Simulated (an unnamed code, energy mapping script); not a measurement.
# CrCl3 monolayer: exchange couplings from total energies, part 2 of 3

Wanted: the magnetic order of CrCl3 monolayer, its couplings and an estimate of its ordering temperature, by PBE+U (2.45 eV).

PBE with U = 2.45 eV on Cr d, ortho-atomic projectors; plane waves, U on orthogonalised atomic orbitals unless named otherwise, collinear spin, no spin–orbit coupling.

So far: Set-up; Which atoms carry moments; One set of occupation matrices for all orders.

## 4. Parallel start in cell A (8 atoms)

The parallel order is the zero of energy for this cell and mesh.

Contents of input.yaml:

```yaml
crystal:
  lattice:
    - [5.996021774, -3.0098e-05, 0.0]
    - [-2.993902, 5.195077279, 0.0]
    - [0.0, 0.0, 17.680622]
  atoms:
    - { symbol: Cr, position: [0.48118025, 0.14908575, 0.500001], spin: 3.0 }
    - { symbol: Cl, position: [0.814605, 0.171603, 0.575459] }
    - { symbol: Cl, position: [0.458663, 0.815661, 0.424543] }
    - { symbol: Cl, position: [0.4575795, 0.4589115, 0.575808] }
    - { symbol: Cl, position: [0.1713545, 0.1726865, 0.424194] }
    - { symbol: Cl, position: [0.170271, 0.815937, 0.575459] }
    - { symbol: Cl, position: [0.814329, 0.459995, 0.424543] }
    - { symbol: Cr, position: [0.14775375, 0.48251225, 0.500001], spin: 3.0 }
magnetization:
  spin_polarized: true
kpoints:
  mp_grid: { grid: [5, 5, 1] }
hamiltonian:
  xc: pbe
  hubbard:
    sites:
      - { species: Cr, l: d, u_eff: 2.45 }
      - { site: 0, l: d, u_eff: 2.45, starting_ns: [{ spin: up, occupation_matrix: cr1_major }, { spin: down, occupation_matrix: cr1_minor }] }
      - { site: 7, l: d, u_eff: 2.45, starting_ns: [{ spin: up, occupation_matrix: cr8_major }, { spin: down, occupation_matrix: cr8_minor }] }
    projectors: ortho-atomic
    occupation_matrices:
      cr1_major:
        matrix:
          - [0.986, 0.0, 0.001, 0.0, 0.0]
          - [0.0, 0.599, 0.001, 0.272, -0.001]
          - [0.001, 0.001, 0.599, 0.0, -0.273]
          - [0.0, 0.272, 0.0, 0.797, 0.001]
          - [0.0, -0.001, -0.273, 0.001, 0.796]
      cr1_minor:
        matrix:
          - [0.072, 0.0, 0.0, 0.0, 0.0]
          - [0.0, 0.194, 0.0, -0.082, 0.0]
          - [0.0, 0.0, 0.193, 0.0, 0.082]
          - [0.0, -0.082, 0.0, 0.137, 0.0]
          - [0.0, 0.0, 0.082, 0.0, 0.138]
      cr8_major:
        matrix:
          - [0.986, 0.0, 0.001, 0.0, 0.0]
          - [0.0, 0.599, 0.001, 0.272, -0.001]
          - [0.001, 0.001, 0.599, 0.0, -0.273]
          - [0.0, 0.272, 0.0, 0.797, 0.001]
          - [0.0, -0.001, -0.273, 0.001, 0.796]
      cr8_minor:
        matrix:
          - [0.072, 0.0, 0.0, 0.0, 0.0]
          - [0.0, 0.194, 0.0, -0.082, 0.0]
          - [0.0, 0.0, 0.193, 0.0, 0.082]
          - [0.0, -0.082, 0.0, 0.137, 0.0]
          - [0.0, 0.0, 0.082, 0.0, 0.138]
scf:
  occupations: { method: fermi_dirac, width: 0.04 }
output:
  eigenvalues: true
  write_density: true
  write_potential: true
  elf: true
  volumetric_format: npy
```

The run is started by

```
$ dft run input.yaml --threads 4 --pin off --max-ram 8192MiB --backend cpu --events-out ev --progress --plain --runs-dir out
```

Numbers of over 12 decimals in the logs are rounded to 6 here.

The program printed:

```text
Warning: crystal.symmetry: narrowed to the stabiliser of the occupation matrices — unitary ops 4 → 2; lowered by the specified shells (site 0, l: d), (site 7, l: d); largest admitted image defect 4.4e-16, smallest excluded 8.7e-4 — at a rounding scale rather than a splitting's, so precision (not physics) most likely lowered the group: (i) a fixed point transcribed at too few decimals — re-emit the block at full precision (to 7 decimals or more, rounded to nearest) from a symmetrised source (a converged report's `n_mat` / `n_mat_spinor`) (of a frozen-density pass: in the run whose state it reads); [rest of the remark cut]
[...]
Crystal: 8 atoms, lattice volume = 550.746 Å³
Basis set: ecut = 420 eV, 10713 PW (Γ)
Bands: 46, of which v1, the nominal top of the filled ones, is band 35 counted from 1 (34 counted from 0)
Symmetry: 2 space group operations
k-points: 13 of 25
[...]
Starting moments: Σ|m| = 6 μB on 2 of 8 sites
[...]
SCF iter   1: F=—  HF=-13243.198231 eV  |F-HF|=—  |Δ(HF+E_count)|=         —  Δρ=4.12e-2 (↑4.12e-2 ↓2.11e-2)  dr2=2.50e1  dr2_m=1.10e0  M=6.000 μB ∫|m|=6.240 μB  β_m=0.30  ethr=3.10e-3  ⟨swp⟩=10.6  Hψ=5545  notcnv=0
[...]
SCF iter  15: F=—  HF=-13238.798303 eV  |F-HF|=—  |Δ(HF+E_count)|=   8.08e-5  Δρ=7.07e-5 (↑7.07e-5 ↓6.72e-5)  dr2=9.35e-8  dr2_m=2.40e-5  M=6.000 μB ∫|m|=6.893 μB  β_m=0.30  ethr=3.07e-11  ⟨swp⟩=6.3  Hψ=4323  notcnv=0
[...]
spin-set hold released at iteration 15 (site moments' squared step at or under half its running peak, from the soft ceiling on): the magnetisation degrees of freedom join the quasi-Newton model from the next iteration; the mixer history was flushed
SCF iter  16: F=—  HF=-13238.798349 eV  |F-HF|=—  |Δ(HF+E_count)|=   4.58e-5  Δρ=6.28e-5 (↑6.28e-5 ↓5.71e-5)  dr2=2.52e-7  dr2_m=1.81e-5  M=6.000 μB ∫|m|=6.891 μB  β_m=0.61  ethr=3.07e-11  ⟨swp⟩=5.2  Hψ=3940  notcnv=0
[...]
SCF iter  20: F=-13238.798418 eV  HF=-13238.798418 eV  |F-HF|=4.57e-10  |Δ(HF+E_count)|=   1.20e-9  Δρ=3.30e-7 (↑3.30e-7 ↓3.09e-7)  dr2=1.52e-9  dr2_m=2.75e-10  M=6.000 μB ∫|m|=6.881 μB  ethr=3.07e-11  ⟨swp⟩=1.2  Hψ=2752  notcnv=0
SCF 1 converged in 20 iterations: F = -13238.798418 eV  dr2 = 1.52e-9
[...]
WARN: The output density's exchange-correlation potential varies sharply where the density is thin. Do not read a vacuum level from v_tot or v_xc, or from such a field of the output density. On a cell that repeats whose density bears no net charge and no dipole along the vacuum's axis use v_es (v_loc + v_h of the components); under efield.dipole_correction with no amplitude use v_es + v_field, which holds any externa [...]
SCF converged after 20 iterations
[...]
Magnetization: 6.0000 μB (38.0000 up, 32.0000 down)
Absolute magnetization: 6.8762 μB (∫|ρ↑−ρ↓|, with the PAW one-centre terms)
[...]
Per-site moments (μB) at R_I (Å): [(2.762212, 0.969639), (-0.043867, 0.969639), (-0.043867, 0.969639), (-0.043966, 0.970044), (-0.043966, 0.970044), (-0.043867, 0.969639), (-0.043867, 0.969639), (2.762212, 0.969639)]
Free energy (F): -13238.798418 eV
[...]
Internal energy: -13238.798418 eV  (E = F + TS)
E sigma→0 (E₀):  -13238.798418 eV
Fermi energy:    -2.678943 eV
[...]
--- Specified on-site occupations, and those of the state reported ---
  electrons in the specified blocks: 9.0220 specified, 9.0221 found
  site 0 (l=d) ↑: largest change of an orbital's occupation 0.0011; electrons 3.7770 specified, 3.7767 found; spectral distance 0.0010
[...]
site 0 (l=d) ↓: largest change of an orbital's occupation 0.0007; electrons 0.7340 specified, 0.7344 found; spectral distance 0.0007
[...]
--- Band table (eV; the first three rows and the last of 26) ---
  k-point 0 ↑: bands = [... 31 lower, -4.7826, -4.7804, -4.4415, -4.3216, -4.3177, -4.0434, -4.0406, -1.4220, ... 7 higher]
  k-point 1 ↑: bands = [... 31 lower, -4.8328, -4.7006, -4.4002, -4.3536, -4.3413, -4.0472, -3.9457, -1.4219, ... 7 higher]
  k-point 2 ↑: bands = [... 31 lower, -4.8609, -4.6094, -4.3669, -4.3337, -4.2799, -4.1290, -3.8705, -1.4320, ... 7 higher]
  k-point 12 ↓: bands = [... 31 lower, -4.5587, -0.2661, -0.2630, -0.1077, -0.0065, 0.0577, 0.2396, 0.2948, ... 7 higher]
Occupation matrices written to <dir>
```

Run time: 32 s. Hardware: 4 threads of Arm Neoverse V1, shared host; peak memory 1.6 GiB; 2.1 min of CPU time.

Spin moment in the sphere by atom:

| atom | spin moment in the sphere (μB) |
| --- | --- |
| Cr1 | 2.76 |
| Cl2 | -0.04 |
| Cl3 | -0.04 |
| Cl4 | -0.04 |
| Cl5 | -0.04 |
| Cl6 | -0.04 |
| Cl7 | -0.04 |
| Cr8 | 2.76 |

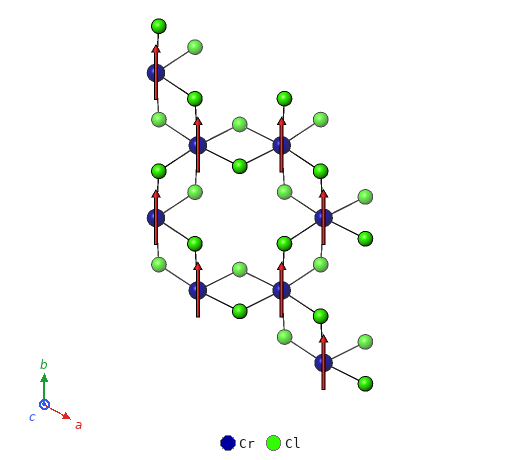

Spin moment in the sphere as arrows, the longest 2.76 μB. Up and down stand for the sign. Arrows give size and sign along the axis of quantisation, drawn up and down the page. 2×2×1 cells are drawn.

The run ends ferromagnetic.

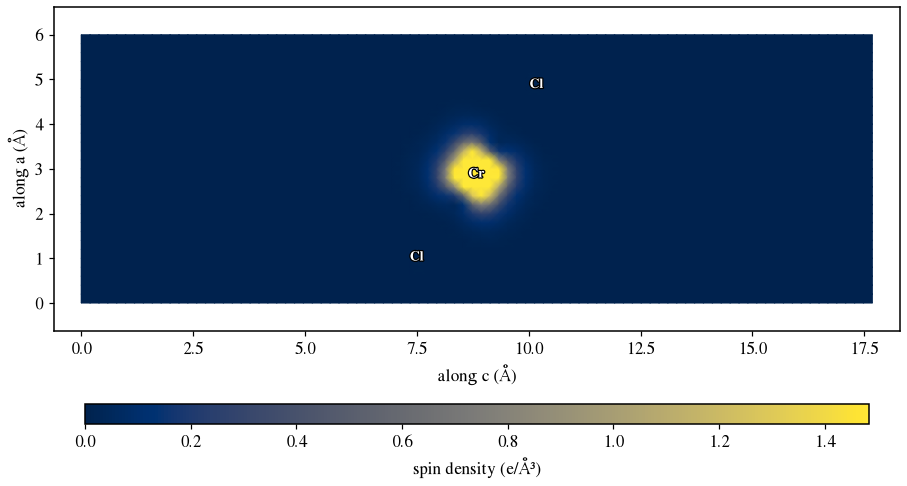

Spin density in the ca plane at fractional y = 0.149, with atoms of Cr and Cl within 0.2 Å of it.

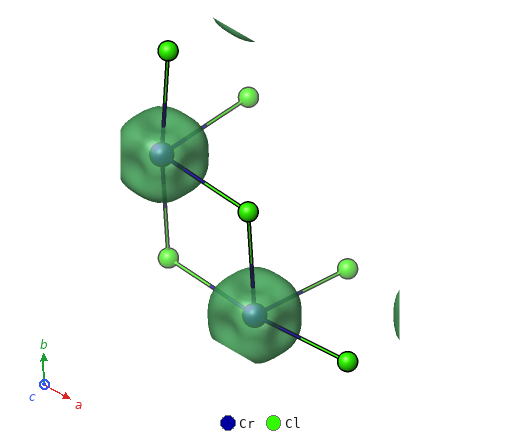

Surface of spin density = 0.26 e/Å³, which holds about 70 % of the integral of its size.

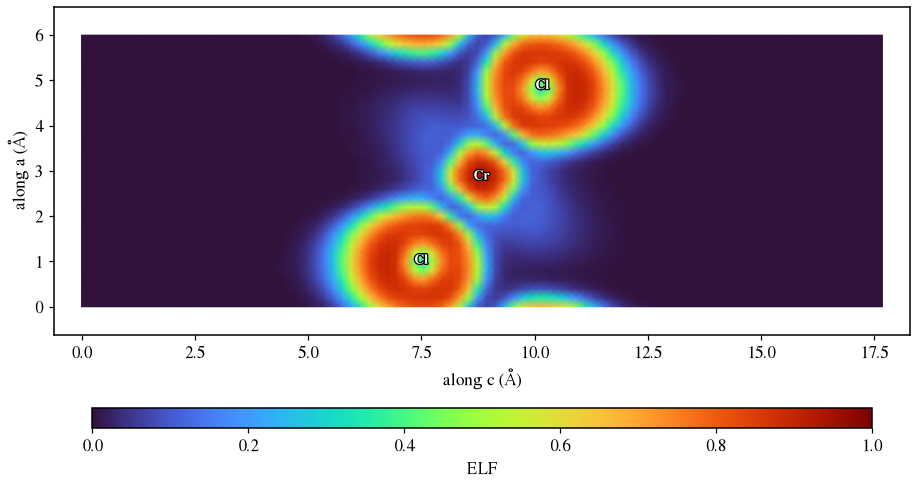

ELF in the ca plane at fractional y = 0.149, with atoms of Cr and Cl within 0.2 Å of it. It is the smooth field of the valence electrons, not physical close to the nuclei.

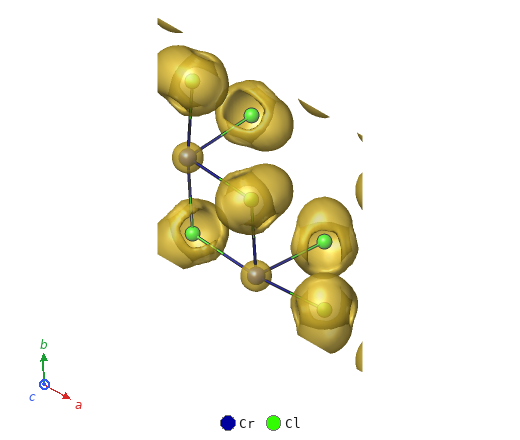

Surface of ELF = 0.85.

## 5. Run 2 (compensated +−; cell A, 8 atoms)

This order reverses 3 of the 3 neighbours at 3.46 Å, 0 of the 6 neighbours at 6.00 Å and 3 of the 3 neighbours at 6.92 Å, counted for an average magnetic atom.

input.yaml, as its differences from that of step 4:

```diff
@@ -13,3 +13,3 @@
     - { symbol: Cl, position: [0.814329, 0.459995, 0.424543] }
-    - { symbol: Cr, position: [0.14775375, 0.48251225, 0.500001], spin: 3.0 }
+    - { symbol: Cr, position: [0.14775375, 0.48251225, 0.500001], spin: -3.0 }
 magnetization:
@@ -24,3 +24,3 @@
       - { site: 0, l: d, u_eff: 2.45, starting_ns: [{ spin: up, occupation_matrix: cr1_major }, { spin: down, occupation_matrix: cr1_minor }] }
-      - { site: 7, l: d, u_eff: 2.45, starting_ns: [{ spin: up, occupation_matrix: cr8_major }, { spin: down, occupation_matrix: cr8_minor }] }
+      - { site: 7, l: d, u_eff: 2.45, starting_ns: [{ spin: up, occupation_matrix: cr8_minor }, { spin: down, occupation_matrix: cr8_major }] }
     projectors: ortho-atomic
```

The program printed:

```text
[...]
Crystal: 8 atoms, lattice volume = 550.746 Å³
Basis set: ecut = 420 eV, 10713 PW (Γ)
Bands: 46, of which v1, the nominal top of the filled ones, is band 35 counted from 1 (34 counted from 0)
Symmetry: 1 space group operations
k-points: 13 of 25 (time reversal used)
[...]
Starting moments: Σ|m| = 6 μB on 2 of 8 sites
[...]
SCF iter   1: F=—  HF=-13243.230991 eV  |F-HF|=—  |Δ(HF+E_count)|=         —  Δρ=3.33e-2 (↑3.33e-2 ↓3.33e-2)  dr2=2.57e1  dr2_m=1.18e0  M=0.000 μB ∫|m|=6.023 μB  β_m=0.30  ethr=3.10e-3  ⟨swp⟩=8.1  Hψ=5299  notcnv=0  defer=6
[...]
SCF iter  19: F=-13238.765453 eV  HF=-13238.765453 eV  |F-HF|=2.02e-8  |Δ(HF+E_count)|=   1.86e-6  Δρ=1.98e-6 (↑1.97e-6 ↓1.98e-6)  dr2=2.80e-9  dr2_m=1.91e-8  M=0.000 μB ∫|m|=6.751 μB  ethr=1.43e-10  ⟨swp⟩=13.7  Hψ=5226  notcnv=0
SCF 1 converged in 19 iterations: F = -13238.765453 eV  dr2 = 2.80e-9
[...]
SCF converged after 19 iterations
Magnetization: 0.0000 μB (35.0000 up, 35.0000 down)
Absolute magnetization: 6.7449 μB (∫|ρ↑−ρ↓|, with the PAW one-centre terms)
[...]
Per-site moments (μB) at R_I (Å): [(2.728645, 0.969639), (-4.9866020041980865e-5, 0.969639), (-5.004069800946968e-5, 0.969639), (1.1499478144095874e-7, 0.970044), (-7.959775675538492e-8, 0.970044), (4.993529671207577e-5, 0.969639), (5.0137924202858345e-5, 0.969639), (-2.728645, 0.969639)]
Free energy (F): -13238.765453 eV
[...]
Internal energy: -13238.765453 eV  (E = F + TS)
E sigma→0 (E₀):  -13238.765453 eV
Fermi energy:    -2.755521 eV
[...]
--- Specified on-site occupations, and those of the state reported ---
  electrons in the specified blocks: 9.0220 specified, 9.0263 found
[...]
--- Band table (eV; the first three rows and the last of 26) ---
  k-point 0 ↑: bands = [... 31 lower, -4.4953, -4.4926, -4.1549, -4.1538, -1.3489, -1.3487, -0.0725, 0.0712, ... 7 higher]
  k-point 1 ↑: bands = [... 31 lower, -4.6463, -4.5488, -4.2126, -4.1281, -1.3881, -1.3607, -0.0338, 0.0618, ... 7 higher]
  k-point 2 ↑: bands = [... 31 lower, -4.6357, -4.5285, -4.2604, -4.1163, -1.4010, -1.3961, -0.0567, 0.0268, ... 7 higher]
  k-point 12 ↓: bands = [... 31 lower, -4.6277, -4.5269, -4.2394, -4.0976, -1.4327, -1.3542, -0.0367, 0.0471, ... 7 higher]
Occupation matrices written to <dir>
```

Run time: 34 s. Hardware: 4 threads; peak memory 1.5 GiB; 2.2 min of CPU time.

Spin moment in the sphere by atom:

| atom | spin moment in the sphere (μB) |
| --- | --- |
| Cr1 | 2.73 |
| Cl2 | 0.00 |
| Cl3 | 0.00 |
| Cl4 | 0.00 |
| Cl5 | 0.00 |
| Cl6 | 0.00 |
| Cl7 | 0.00 |
| Cr8 | -2.73 |

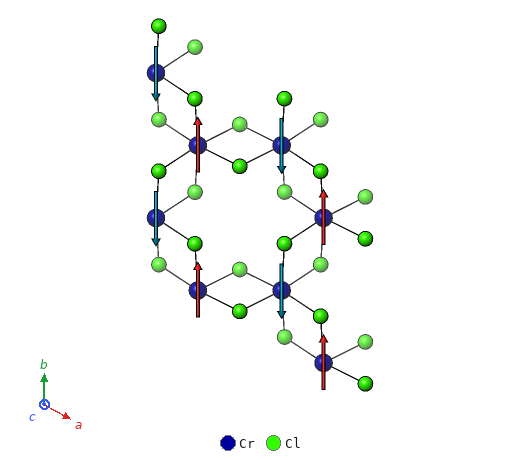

Spin moment in the sphere as arrows, the longest 2.73 μB. Up and down stand for the sign. Arrows give size and sign along the axis of quantisation, drawn up and down the page. The two directions have two colours. 2×2×1 cells are drawn.

The run ends antiferromagnetic, 16.48 meV a magnetic atom above the parallel order of its cell.

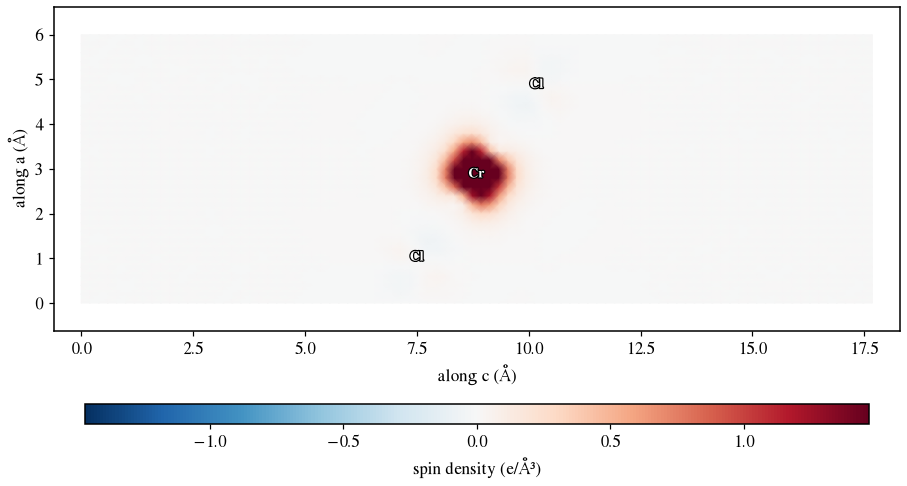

Spin density in the ca plane at fractional y = 0.149, with atoms of Cr and Cl within 0.2 Å of it.

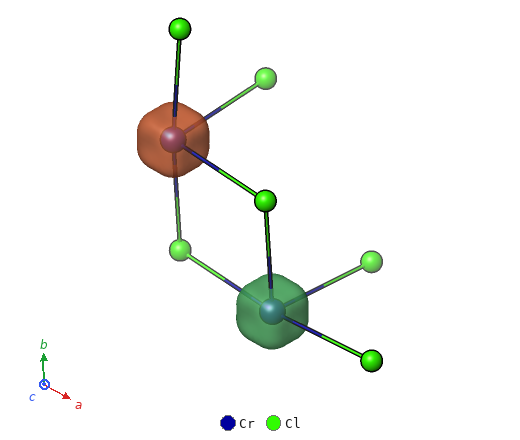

Surfaces of spin density = ±0.87 e/Å³, which hold about 50 % of the integral of its size. The two colours are the two signs.

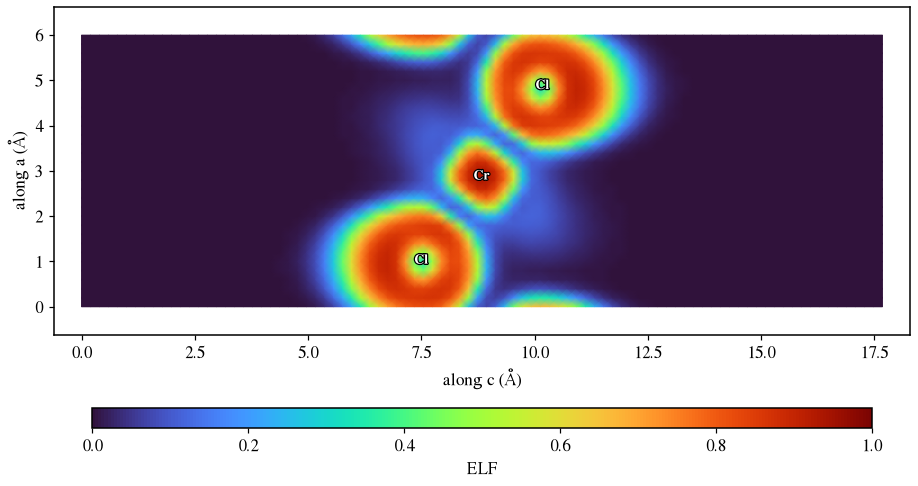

ELF in the ca plane at fractional y = 0.149, with atoms of Cr and Cl within 0.2 Å of it. It is the smooth field of the valence electrons, not physical close to the nuclei.

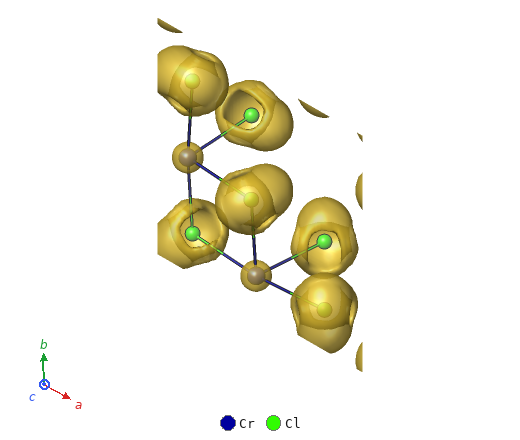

Surface of ELF = 0.85.

(Part 2 of 3 ends here.)

[Logs and program files are shortened in this print: banners, set-up blocks, solver, clock and traceback lines can be left out without a mark of their own.]

[Logs are printed without paths, hosts, clocks, repeated set-up lines and the standing remarks that a program may print on its own settings, such as how far it seeks lower states.]

[Hosts, paths, dates, database ids (printed as entryN), source tags and the programs' standing remarks are cut or masked in the printed files.]

[Where a cell is said to come from a database of computed structures, the database is the Materials Project.]
